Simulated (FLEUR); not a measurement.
Consider CeCuSn, space group P6_3/mmc.

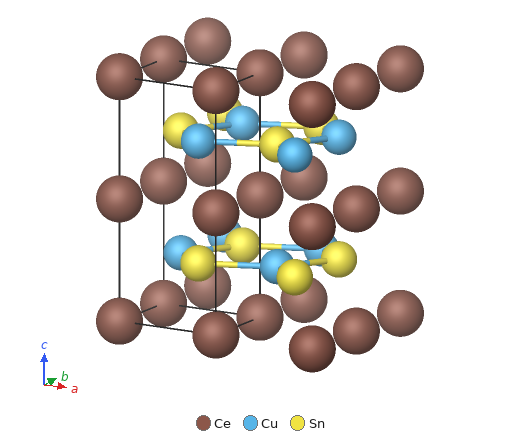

The structure (cerium brown, copper blue, tin yellow). 2×2×1 cells are drawn. Some periodic images of atoms are drawn too.

The structure is hexagonal, space group P6_3/mmc (No. 194). The conventional cell has a = 4.583 Å, b = 4.583 Å, c = 7.865 Å, α = 90.00°, β = 90.00°, γ = 120.00°. Nearest to Ce lie 6 Sn at 3.30 Å and 6 Cu at 3.30 Å. Cu has 3 Sn at 2.65 Å and 6 Ce at 3.30 Å nearest. Sn has 3 Cu at 2.65 Å and 6 Ce at 3.30 Å nearest. Farther neighbours are not listed.

```xyz
6
Lattice="4.5830 0.0000 0.0000 -2.2915 3.9690 0.0000 0.0000 0.0000 7.8650" Properties=species:S:1:pos:R:3 pbc="T T T"
Ce    0.0000    0.0000    0.0000
Ce    0.0000    0.0000    3.9325
Cu    0.0000    2.6460    1.9663
Cu    2.2915    1.3230    5.8987
Sn    0.0000    2.6460    5.8987
Sn    2.2915    1.3230    1.9663
```

Method: PBE with U = 6 eV on Ce f; all-electron FLAPW, Dirac cores, scalar-relativistic bands with spin-orbit coupling (FLEUR MaX-R8.1). Run with kmax 3.6 1/bohr, gmax 10.8 1/bohr, muffin tin radii Ce: 2.8, Cu: 2.44, Sn: 2.44 bohr, lmax Ce: [10, 8], Cu: [10, 8], Sn: [10, 8], hist occupations, smearing width 0.1 eV, mixer Anderson, mixing 0.05, max iterations 120, stop 0.0001 me/bohr³, collinear spin, spin orbit on, 10×10×6 k-mesh, double counting FLL, axis [001], axis cartesian (0, 0, 1), seeded occupations f states of whole m, Hund's three rules, starting moments 1 -1 0 0 0 0 μB. Known weakness: open f shell state may not be lowest. The f shell was seeded by Hund's rules, so the run need not end in the lowest state; crystal-field states that mix several m can carry less. Only 2 starts were tried; other patterns of signs, canted and longer-period orders were not. Open f shells have many stationary orbital fillings, so the state need not be the lowest, and spin-only moments miss the orbital part.

**Question.** Give the orbital moment in the sphere, along the spin axis at this level of theory.

Opposed moments of equal size cancel, so the cell has no net moment. Symmetry leaves 3 kinds of site among the 6 atoms, and equivalent atoms carry values of equal size. Of the orbital moment in the sphere, along the spin axis by atom, the largest in size is -2.91 μB, on Ce1.

Orbital moment in the sphere, along the spin axis by atom:

| atom | orbital moment in the sphere, along the spin axis (μB) |
| --- | --- |
| Ce1 | -2.91 |
| Ce2 | 2.91 |
| Cu3 | 0.00 |
| Cu4 | 0.00 |
| Sn5 | 0.00 |
| Sn6 | 0.00 |

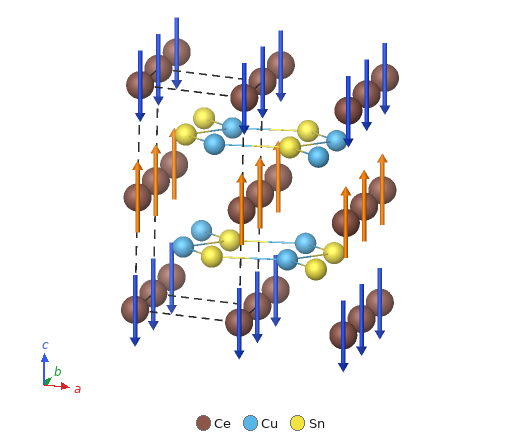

Orbital moment in the sphere, along the spin axis as arrows, the longest 2.91 μB. Up and down stand for the sign. Arrows give size and sign along the axis of quantisation, drawn up and down the page. The two directions have two colours. 2×2×1 cells are drawn.

Wall times in the study that this comes from, which may hold more runs than are used here (FLEUR, SCF, CeCuSn, 6 atoms, k-mesh 10×10×6), all on 8 MPI ranks of Arm Neoverse V1, shared host:

| level | runs | wall time |
| --- | --- | --- |
| PBE+U, LAPW, spin-polarised | 2 | 5.2 to 7.1 min each |
| PBE+U, LAPW, spin-orbit | 1 | 28 min |

[Logs and program files are shortened in this print: banners, set-up blocks, solver, clock and traceback lines can be left out without a mark of their own.]

[Logs are printed without paths, hosts, clocks, repeated set-up lines and the standing remarks that a program may print on its own settings, such as how far it seeks lower states.]

[Hosts, paths, dates, database ids (printed as entryN), source tags and the programs' standing remarks are cut or masked in the printed files.]

[Where a cell is said to come from a database of computed structures, the database is the Materials Project.]
